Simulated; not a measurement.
# C₃H₁₀OSi: a spread of methods and bases, part 2 of 2

Gaussian basis; the settings change from run to run. Earlier steps stand in the parts before.

## (7) HSE06/aug-cc-pVTZ

Set apart from the defaults: D4 dispersion, relativity set to none.

Input file in.yaml:

```yaml
crystal:
  periodic: [false, false, false]
  atoms:
    - {symbol: C, position_ang: [-1.584893, -0.476814, -0.832009]}
    - {symbol: C, position_ang: [-0.150380, -0.998225, -0.812662]}
    - {symbol: Si, position_ang: [0.777253, -0.615743, 0.777100]}
    - {symbol: C, position_ang: [0.831038, 1.257948, 1.052119]}
    - {symbol: O, position_ang: [1.349675, 1.960424, -0.073812]}
    - {symbol: H, position_ang: [-1.625598, 0.611173, -0.724872]}
    - {symbol: H, position_ang: [-2.172671, -0.899285, -0.013010]}
    - {symbol: H, position_ang: [-2.094347, -0.728429, -1.765595]}
    - {symbol: H, position_ang: [0.421203, -0.589595, -1.654367]}
    - {symbol: H, position_ang: [-0.138916, -2.083817, -0.956329]}
    - {symbol: H, position_ang: [0.082315, -1.251986, 1.935134]}
    - {symbol: H, position_ang: [2.163121, -1.153649, 0.695435]}
    - {symbol: H, position_ang: [-0.157862, 1.641249, 1.342355]}
    - {symbol: H, position_ang: [1.498955, 1.485675, 1.887160]}
    - {symbol: H, position_ang: [0.779304, 1.790376, -0.827247]}
basis:
  gaussian: {orbitals: aug-cc-pVTZ}
hamiltonian: {xc: {name: HSE06}, dispersion: d4, pseudopotentials: {relativity: none}}
output: {forces: true}
```

Started as:

```bash
dft run in.yaml --threads 4 --pin off --events-out ev --progress --plain --max-ram 10444MiB
```

The log of the run (excerpt; [...] marks lines left out):

```text
Functional definition: HSE06
  name "HSE06"
  cite "Heyd, Scuseria & Ernzerhof, J. Chem. Phys. 118, 8207 (2003) doi:10.1063/1.1564060"
  cite "Krukau, Vydrov, Izmaylov & Scuseria, J. Chem. Phys. 125, 224106 (2006) doi:10.1063/1.2404663"
  cite "Heyd & Scuseria, J. Chem. Phys. 120, 7274 (2004) doi:10.1063/1.1668634"
  cite "Ernzerhof & Perdew, J. Chem. Phys. 109, 3313 (1998) doi:10.1063/1.476928"
  cite "Perdew, Burke & Ernzerhof, Phys. Rev. Lett. 77, 3865 (1996) doi:10.1103/PhysRevLett.77.3865"
  parent pbe
[...]
  # The whole range is PBE's own exchange, as in plane waves. The composition of these papers is wPBEh.
[...]
1804 factors; their error is unknown
190 factors; integrals over basis functions are off by at most 1.1e-6 eV
[...]
Atom 5 at    -1.625598     0.611173    -0.724872 Å, force    -0.000730    -0.016987    -0.000189 eV/Å
Atom 6 at    -2.172671    -0.899285    -0.013010 Å, force     0.007865     0.006337    -0.013767 eV/Å
Atom 7 at    -2.094347    -0.728429    -1.765595 Å, force     0.006814     0.004477     0.015983 eV/Å
Atom 8 at     0.421203    -0.589595    -1.654367 Å, force    -0.012219    -0.008524     0.016903 eV/Å
Atom 9 at    -0.138916    -2.083817    -0.956329 Å, force    -0.000499     0.022056     0.000552 eV/Å
Atom 10 at     0.082315    -1.251986     1.935134 Å, force    -0.019349    -0.019950     0.041502 eV/Å
Atom 11 at     2.163121    -1.153649     0.695435 Å, force     0.047856    -0.019668     0.003750 eV/Å
Atom 12 at    -0.157862     1.641249     1.342355 Å, force     0.027688    -0.001610    -0.016533 eV/Å
Atom 13 at     1.498955     1.485675     1.887160 Å, force    -0.014724     0.000110    -0.015882 eV/Å
Atom 14 at     0.779304     1.790376    -0.827247 Å, force     0.049931     0.018747     0.036760 eV/Å
Dipole moment:    -0.335233    -0.150655    -0.120964 e Å
```

It took 14 s on 4 threads of AMD EPYC 7B13, shared host; peak memory 2.7 GiB.

Largest force 0.106 eV/Å, dipole 1.86 D.

## (8) PBE0/pcseg-2

Options: multiplicity 3, a grid of angular degree 11, D3(BJ) dispersion.

in.yaml: that of step 7 with these lines changed.

```diff
@@ -19,4 +19,4 @@
 basis:
-  gaussian: {orbitals: aug-cc-pVTZ}
-hamiltonian: {xc: {name: HSE06}, dispersion: d4, pseudopotentials: {relativity: none}}
-output: {forces: true}
+  gaussian: {orbitals: pcseg-2, final_grid: {core_spheres: 5, valence_spheres: 4, degree: 11}}
+magnetization: {spin_polarized: true, initial_magnetization: 2}
+hamiltonian: {xc: {name: PBE0}, dispersion: d3bj}
```

Same command.

The log of the run:

```text
Functional definition: PBE0
  name "PBE0"
  cite "Adamo & Barone, J. Chem. Phys. 110, 6158 (1999) doi:10.1063/1.478522"
  cite "Perdew, Burke & Ernzerhof, Phys. Rev. Lett. 77, 3865 (1996) doi:10.1103/PhysRevLett.77.3865"
  parent pbe
  parameter a = 0.25
  parameter kappa = 0.804
  parameter beta = 0.06672455060314922
  exchange = (1 - a)*pbe_x(kappa = kappa, mu = beta*pi^2/3) + a*exact_x
  correlation = pbe_c(beta = beta)
1449 factors; their error is unknown
mean field evaluation 1: about -13174.2812 eV, gradient 4.9e1 eV
mean field evaluation 2: about -13165.9943 eV, gradient 6.2e1 eV
mean field evaluation 4: about -13185.6261 eV, gradient 3.7e0 eV
mean field evaluation 8: about -13185.6977 eV, gradient 1.2e0 eV
mean field evaluation 16: about -13185.7300 eV, gradient 3.1e-3 eV
mean field evaluation 32: about -13185.6085 eV, gradient 1.8e0 eV
mean field -13185.72996112 eV, -484.5666384623 hartree, gradient 5.0e-5 eV, S^2 2.004974; 4 other end points of the search recorded, 0 dependent functions left out
reference -13185.73003818 eV, -484.5666412943 hartree; 26, 24 occupied and 268, 270 virtual orbitals, 1449 factors
Total energy: -13186.00944328 eV, -484.5769092425 hartree
```

Run time: 7.5 s. Hardware: 4 threads of AMD EPYC 7B13, shared host; peak memory 1 GiB.

⟨S²⟩ 2.005.

## (9) BHLYP/def2-TZVPP

This run has charge +1, multiplicity 2, a grid of angular degree 47, relativity set to none, the search for lower states set to light.

in.yaml: that of step 8 with these lines changed.

```diff
@@ -19,4 +19,7 @@
 basis:
-  gaussian: {orbitals: pcseg-2, final_grid: {core_spheres: 5, valence_spheres: 4, degree: 11}}
-magnetization: {spin_polarized: true, initial_magnetization: 2}
-hamiltonian: {xc: {name: PBE0}, dispersion: d3bj}
+  gaussian: {orbitals: def2-TZVPP, final_grid: {core_spheres: 20, valence_spheres: 16, degree: 47}}
+total_charge: 1
+magnetization: {spin_polarized: true, initial_magnetization: 1}
+hamiltonian: {xc: {name: BHLYP}, pseudopotentials: {relativity: none}}
+scf: {lower_state_search: light}
+output: {forces: true}
```

Same command.

The log of the run (excerpt; [...] marks lines left out):

```text
Functional definition: BHLYP
  name "BHLYP"
  cite "Becke, J. Chem. Phys. 98, 1372 (1993) doi:10.1063/1.464304"
  cite "Becke, Phys. Rev. A 38, 3098 (1988) doi:10.1103/PhysRevA.38.3098"
  cite "Lee, Yang & Parr, Phys. Rev. B 37, 785 (1988) doi:10.1103/PhysRevB.37.785"
[...]
1740 factors; their error is unknown
[...]
mean field -13188.25955979 eV, -484.6595994991 hartree, gradient 5.7e-5 eV, S^2 0.759186; 2 other end points of the search recorded, 0 dependent functions left out
[...]
reference -13188.25975557 eV, -484.6596066938 hartree; 25, 24 occupied and 281, 282 virtual orbitals, 1740 factors
Total energy: -13188.25975557 eV, -484.6596066938 hartree
Atom 0 at    -1.584893    -0.476814    -0.832009 Å, force    -0.349947     0.019900     0.042189 eV/Å
Atom 1 at    -0.150380    -0.998225    -0.812662 Å, force     0.071542     0.681142    -0.189324 eV/Å
[...]
Atom 5 at    -1.625598     0.611173    -0.724872 Å, force    -0.048373    -0.236222    -0.095834 eV/Å
Atom 6 at    -2.172671    -0.899285    -0.013010 Å, force     0.158404     0.106686    -0.273097 eV/Å
Atom 7 at    -2.094347    -0.728429    -1.765595 Å, force     0.208760     0.089226     0.315137 eV/Å
Atom 8 at     0.421203    -0.589595    -1.654367 Å, force    -0.147925    -0.166820     0.159990 eV/Å
Atom 9 at    -0.138916    -2.083817    -0.956329 Å, force     0.160703     0.236341     0.296289 eV/Å
Atom 10 at     0.082315    -1.251986     1.935134 Å, force     0.189244     0.800232    -0.050044 eV/Å
Atom 11 at     2.163121    -1.153649     0.695435 Å, force    -0.231079     0.635315     0.150661 eV/Å
Atom 12 at    -0.157862     1.641249     1.342355 Å, force    -0.284460    -0.753272    -0.666844 eV/Å
Atom 13 at     1.498955     1.485675     1.887160 Å, force     0.083749    -0.403277    -0.355367 eV/Å
Atom 14 at     0.779304     1.790376    -0.827247 Å, force    -0.308066     0.549100    -0.366056 eV/Å
Dipole moment:     0.075545     0.494599     0.168668 e Å
```

Wall time 15 s (4 threads of AMD EPYC 7B13, shared host); peak memory 1.4 GiB.

Largest force 4.933 eV/Å, ⟨S²⟩ 0.759.

## (10) r2SCAN0/aug-pcseg-2

This run has atoms shaken by 0.15 Å, D3(BJ) with three-body dispersion.

Input file in.yaml:

```yaml
crystal:
  periodic: [false, false, false]
  atoms:
    - {symbol: C, position_ang: [-1.638263, -0.311159, -0.922590]}
    - {symbol: C, position_ang: [-0.077002, -1.191815, -0.930739]}
    - {symbol: Si, position_ang: [1.077672, -0.457476, 0.710265]}
    - {symbol: C, position_ang: [0.863202, 1.233414, 1.062687]}
    - {symbol: O, position_ang: [1.303693, 2.106537, -0.198486]}
    - {symbol: H, position_ang: [-1.714158, 0.286623, -0.971200]}
    - {symbol: H, position_ang: [-2.176129, -0.716539, -0.076086]}
    - {symbol: H, position_ang: [-2.158321, -0.725185, -1.809856]}
    - {symbol: H, position_ang: [0.141139, -0.593166, -1.798168]}
    - {symbol: H, position_ang: [-0.006819, -2.334793, -1.180474]}
    - {symbol: H, position_ang: [0.491089, -1.414911, 1.847576]}
    - {symbol: H, position_ang: [2.230136, -0.977211, 0.832046]}
    - {symbol: H, position_ang: [-0.077025, 1.585513, 1.555277]}
    - {symbol: H, position_ang: [1.432375, 1.663822, 1.799739]}
    - {symbol: H, position_ang: [0.873246, 1.737360, -0.851571]}
basis:
  gaussian: {orbitals: aug-pcseg-2}
hamiltonian: {xc: {name: r2SCAN0}, dispersion: d3bjatm}
```

Same command.

The log of the run (excerpt; [...] marks lines left out):

```text
Functional definition: r2SCAN0
  name "r2SCAN0"
  cite "Bursch, Neugebauer, Ehlert & Grimme, J. Chem. Phys. 156, 134105 (2022) doi:10.1063/5.0086040"
  cite "Furness, Kaplan, Ning, Perdew & Sun, J. Phys. Chem. Lett. 11, 8208 (2020) doi:10.1021/acs.jpclett.0c02405"
  cite "Furness, Kaplan, Ning, Perdew & Sun, J. Phys. Chem. Lett. 11, 9248 (2020) doi:10.1021/acs.jpclett.0c03077"
  parent r2scan
[...]
1765 factors; their error is unknown
[...]
mean field -13180.47696428 eV, -484.3735943891 hartree, gradient 5.5e-5 eV, S^2 0.000000; 0 other end points of the search recorded, 0 dependent functions left out
reference -13180.47698707 eV, -484.3735952266 hartree; 25, 25 occupied and 439, 439 virtual orbitals, 1765 factors
Total energy: -13180.57996497 eV, -484.3773795948 hartree
```

Run time: 12 s. Hardware: 4 threads of AMD EPYC 7B13, shared host; peak memory 1.5 GiB.

## (11) The runs in one table

| level | charge | multiplicity | geometry | functions | energy (eV) | time |
| --- | --- | --- | --- | --- | --- | --- |
| HSE06/def2-mTZVP | 0 | 1 | relaxed | 133 | -13190.431 | 2.1 s |
| RPBE/def2-TZVP | 0 | 1 | relaxed | 221 | -13201.360 | 9 s |
| RPA/x2c-TZVPPall | 0 | 1 | scaled, point charge | 306 | -13186.783 | 6.5 s |
| B3LYP/aug-cc-pVDZ | 0 | 1 | relaxed | 209 | -13200.399 | 2.8 s |
| PBE0-DH/cc-pVTZ-DK | 0 | 1 | shaken, point charge | 294 | -13197.363 | 6 s |
| HSE06/aug-cc-pVTZ | 0 | 1 | relaxed | 464 | -13191.218 | 14 s |
| PBE0/pcseg-2 | 0 | 3 | relaxed | 294 | -13186.009 | 7.5 s |
| BHLYP/def2-TZVPP | 1 | 2 | relaxed | 306 | -13188.260 | 15 s |
| r2SCAN0/aug-pcseg-2 | 0 | 1 | shaken | 464 | -13180.580 | 12 s |

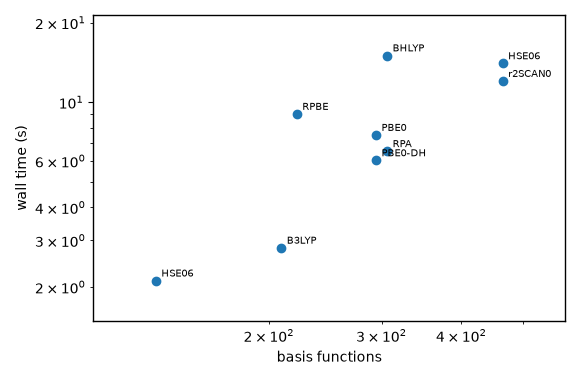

Wall time against the number of basis functions (shared host).

## (12) What came out

What follows sums up all 2 parts.

```
                                         quantity                    value
                                             runs                        9
                                         quickest  HSE06/def2-mTZVP, 2.1 s
                                          slowest   BHLYP/def2-TZVPP, 15 s
spread of total energies, same state and geometry                  10.9 eV
                  dipole, same state and geometry           1.82 to 1.86 D
```

**Reading.** Run time spans a factor of 7, from HSE06/def2-mTZVP to BHLYP/def2-TZVPP. The jobs differ in tasks and options as well as level. Total energies at one charge and spin differ by 11 eV between levels, so only differences within one level mean anything. At the PBE0-D4/def2-TZVP geometry and in the same state, the sound runs without point charges leave forces up to 0.19 eV/Å (HSE06/def2-mTZVP).
